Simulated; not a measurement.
Geometry relaxation of CH$_{2}$ClNSi

- system: CH$_{2}$ClNSi
- method: RKS PBE0-D4/def2-TZVP

The input holds or restrains some coordinates. Figures and captions count atoms from 1; the log counts them from 0 in places.

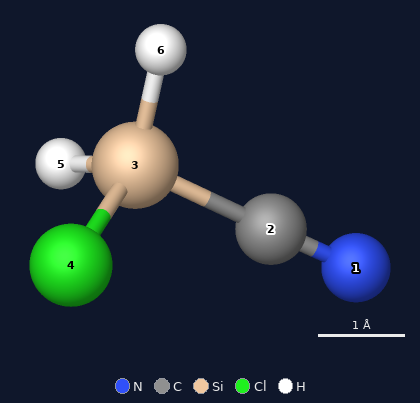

**Figure 1.** The starting structure (ball-and-stick view, seen at a tilt; atoms are numbered from 1 in the order of the input). Bond lengths as drawn: Cl–Si 2.03 Å, C–N 1.15 Å, C–Si 1.84 Å and H–Si 1.38 to 1.47 Å.

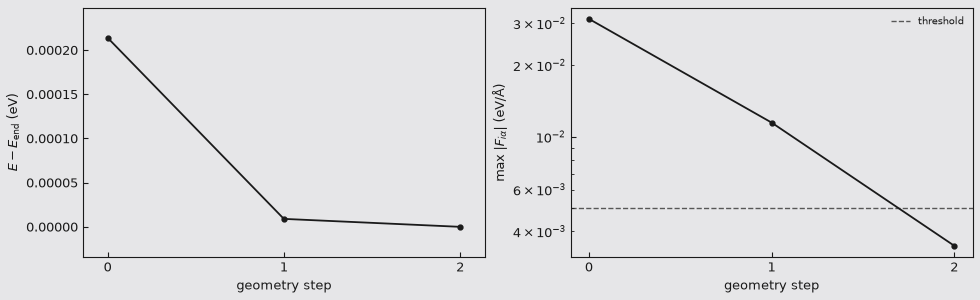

**Figure 2.** Progress of the constrained relaxation, step by step (the first geometry is step 0 here and step 1 in the log). The largest moves after the best rigid fit, 0.005 Å, are those of H5 and H6. Largest moves by element: H 0.005 Å, Si 0.004 Å, N 0.003 Å, C 0.001 Å, Cl 0.001 Å. Over 2 geometry steps the energy falls by next to nothing (0.0 eV). Largest force component: 0.031 eV/Å at the start, 0.0035 eV/Å at the end. (Atoms are counted from 1 in the order of the input.)

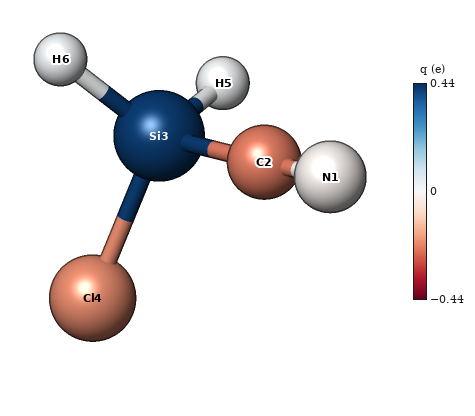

**Figure 3.** Mulliken charges, as the colour of each atom (ball-and-stick view, seen at a tilt; atoms are numbered from 1 in the order of the input). By element: N −0.01, C −0.23, Si +0.42, Cl −0.20 and H +0.01 e.

These pictures come from the run below.

## The input
```yaml
crystal:
  periodic: [false, false, false]
  atoms:
    - {symbol: N, position_ang: [0.718430, -2.181713, 0.871421]}
    - {symbol: C, position_ang: [0.411533, -1.147495, 0.468449]}
    - {symbol: Si, position_ang: [-0.052361, 0.521274, -0.167186]}
    - {symbol: Cl, position_ang: [-1.890827, 0.388435, -1.028262]}
    - {symbol: H, position_ang: [0.883974, 0.886012, -1.105733]}
    - {symbol: H, position_ang: [-0.096709, 1.443016, 0.983230]}
basis:
  gaussian: {orbitals: def2-TZVP}
hamiltonian: {xc: pbe0, dispersion: d4}
relax: {f_tol: 0.005, max_steps: 200, constraints: [{distance: [2, 4]}]}
```

Run as:
```bash
dft run in.yaml --threads 2 --pin off --events-out ev --progress --plain --max-ram 4352MiB
```

## Log
```
Functional definition: PBE0
  name "PBE0"
  cite "Adamo & Barone, J. Chem. Phys. 110, 6158 (1999) doi:10.1063/1.478522"
  cite "Perdew, Burke & Ernzerhof, Phys. Rev. Lett. 77, 3865 (1996) doi:10.1103/PhysRevLett.77.3865"
  parent pbe
  parameter a = 0.25
  parameter kappa = 0.804
  parameter beta = 0.06672455060314922
  exchange = (1 - a)*pbe_x(kappa = kappa, mu = beta*pi^2/3) + a*exact_x
  correlation = pbe_c(beta = beta)
959 factors; their error is unknown
mean field evaluation 1: about -22948.0060 eV, gradient 4.1e1 eV
mean field evaluation 2: about -22942.0448 eV, gradient 6.3e1 eV
mean field evaluation 4: about -22951.4953 eV, gradient 2.8e0 eV
mean field evaluation 8: about -22951.5121 eV, gradient 3.1e-2 eV
mean field evaluation 16: about -22951.5924 eV, gradient 3.5e-5 eV
mean field -22951.59241404 eV, -843.4554640681 hartree, gradient 3.5e-5 eV, S^2 0.000000; 0 other end points of the search recorded, 0 dependent functions left out
the calculation of the forces begins
reference -22951.59244187 eV, -843.4554650906 hartree; 23, 23 occupied and 125, 125 virtual orbitals, 959 factors
relax step   1: F+E_penalty+E_count = -22951.70641505 eV  Δ(F+E_penalty+E_count) = +0.000e0 eV  max|allowed force component| = 3.136e-2 eV/Å  Δτ_max = 0.0000 Å  (26 SCF iters, accepted)
  distance Si 2 - H 4 held at 1.375001 Å   reaction = -2.3077e0 eV/Å
these checks for a lower state are left out or cut short: starts, cluster_reference, orbital_swaps, neighbouring_geometries, increment
959 factors; their error is unknown
mean field -22951.59262982 eV, -843.4554719975 hartree, gradient 1.9e-5 eV, S^2 0.000000; 0 other end points of the search recorded, 0 dependent functions left out
the calculation of the forces begins
reference -22951.59265765 eV, -843.4554730203 hartree; 23, 23 occupied and 125, 125 virtual orbitals, 959 factors
relax step   2: F+E_penalty+E_count = -22951.70661993 eV  Δ(F+E_penalty+E_count) = -2.049e-4 eV  max|allowed force component| = 1.148e-2 eV/Å  Δτ_max = 0.0050 Å  (32 SCF iters, accepted)
  distance Si 2 - H 4 held at 1.375001 Å   reaction = -2.3348e0 eV/Å
these checks for a lower state are left out or cut short: starts, cluster_reference, orbital_swaps, neighbouring_geometries, increment
959 factors; their error is unknown
mean field -22951.59265036 eV, -843.4554727525 hartree, gradient 6.2e-5 eV, S^2 0.000000; 0 other end points of the search recorded, 0 dependent functions left out
the calculation of the forces begins
reference -22951.59267819 eV, -843.4554737753 hartree; 23, 23 occupied and 125, 125 virtual orbitals, 959 factors
relax step   3: F+E_penalty+E_count = -22951.70662866 eV  Δ(F+E_penalty+E_count) = -8.723e-6 eV  max|allowed force component| = 3.484e-3 eV/Å  Δτ_max = 0.0013 Å  (20 SCF iters, accepted)
  distance Si 2 - H 4 held at 1.375001 Å   reaction = -2.3365e0 eV/Å
959 factors; their error is unknown
mean field evaluation 32: about -22942.0026 eV, gradient 6.4e1 eV
mean field -22951.59265036 eV, -843.4554727525 hartree, gradient 6.2e-5 eV, S^2 0.000000; 1 other end points of the search recorded, 0 dependent functions left out
the calculation of the forces begins
reference -22951.59267819 eV, -843.4554737753 hartree; 23, 23 occupied and 125, 125 virtual orbitals, 959 factors
Total energy: -22951.70665649 eV, -843.4596624005 hartree
Atom 0 at     0.717157    -2.181691     0.873954 Å, force    -0.000454    -0.000042     0.001135 eV/Å
Atom 1 at     0.411922    -1.147554     0.469612 Å, force     0.001711    -0.003484    -0.000425 eV/Å
Atom 2 at    -0.049338     0.522156    -0.169241 Å, force    -1.588792    -0.619654     1.597136 eV/Å
Atom 3 at    -1.890904     0.389236    -1.027984 Å, force     0.002288     0.000353     0.001507 eV/Å
Atom 4 at     0.883628     0.888512    -1.110509 Å, force     1.585547     0.622704    -1.599229 eV/Å
Atom 5 at    -0.098425     1.438869     0.986087 Å, force    -0.000300     0.000122    -0.000124 eV/Å
Dipole moment:     0.009234     0.629596    -0.169630 e Å
```

## Trajectory as extended XYZ (Å, eV, eV/Å), 3 frames, from step=1 to step=3
```
6
Properties=species:S:1:pos:R:3:forces:R:3 step=1 energy=-22951.70642
N     0.7184   -2.1817    0.8714   -0.0001   0.0036  -0.0031
C     0.4115   -1.1475    0.4684   -0.0027  -0.0285   0.0272
Si   -0.0524    0.5213   -0.1672   -1.5401  -0.5938   1.5654
Cl   -1.8908    0.3884   -1.0283   -0.0273  -0.0006  -0.0066
H     0.8840    0.8860   -1.1057    1.5849   0.6219  -1.6063
H    -0.0967    1.4430    0.9832   -0.0146  -0.0026   0.0234
6
Properties=species:S:1:pos:R:3:forces:R:3 step=2 energy=-22951.70662
N     0.7171   -2.1817    0.8735   -0.0005  -0.0002   0.0010
C     0.4119   -1.1475    0.4693    0.0044  -0.0113   0.0045
Si   -0.0491    0.5219   -0.1692   -1.5897  -0.6104   1.5944
Cl   -1.8908    0.3893   -1.0270   -0.0023  -0.0010  -0.0037
H     0.8843    0.8881   -1.1101    1.5853   0.6227  -1.5999
H    -0.0993    1.4393    0.9853    0.0028   0.0002   0.0037
6
Properties=species:S:1:pos:R:3:forces:R:3 step=3 energy=-22951.70663
N     0.7172   -2.1817    0.8740   -0.0005   0.0000   0.0011
C     0.4119   -1.1476    0.4696    0.0017  -0.0035  -0.0004
Si   -0.0493    0.5222   -0.1692   -1.5888  -0.6197   1.5971
Cl   -1.8909    0.3892   -1.0280    0.0023   0.0004   0.0015
H     0.8836    0.8885   -1.1105    1.5855   0.6227  -1.5992
H    -0.0984    1.4389    0.9861   -0.0003   0.0001  -0.0001
```

## Key numbers

| quantity | value |
| --- | --- |
| outcome | converged under the restraints of the input |
| total energy | −22951.7067 eV |
| mean-field energy | −22951.5927 eV |
| dispersion energy | −0.1140 eV |
| SCF solution under orbital rotations | stable |
| largest force (length of the vector) at the end, held atoms and coordinates included | 2.337 eV/Å |
| dipole moment | 3.13 D |
| hardware | 2 threads of Arm Neoverse V2, 95 GiB of memory available, shared host |
| wall time | 10 s (CPU time 19 s) |
| peak memory | 0.29 GiB |
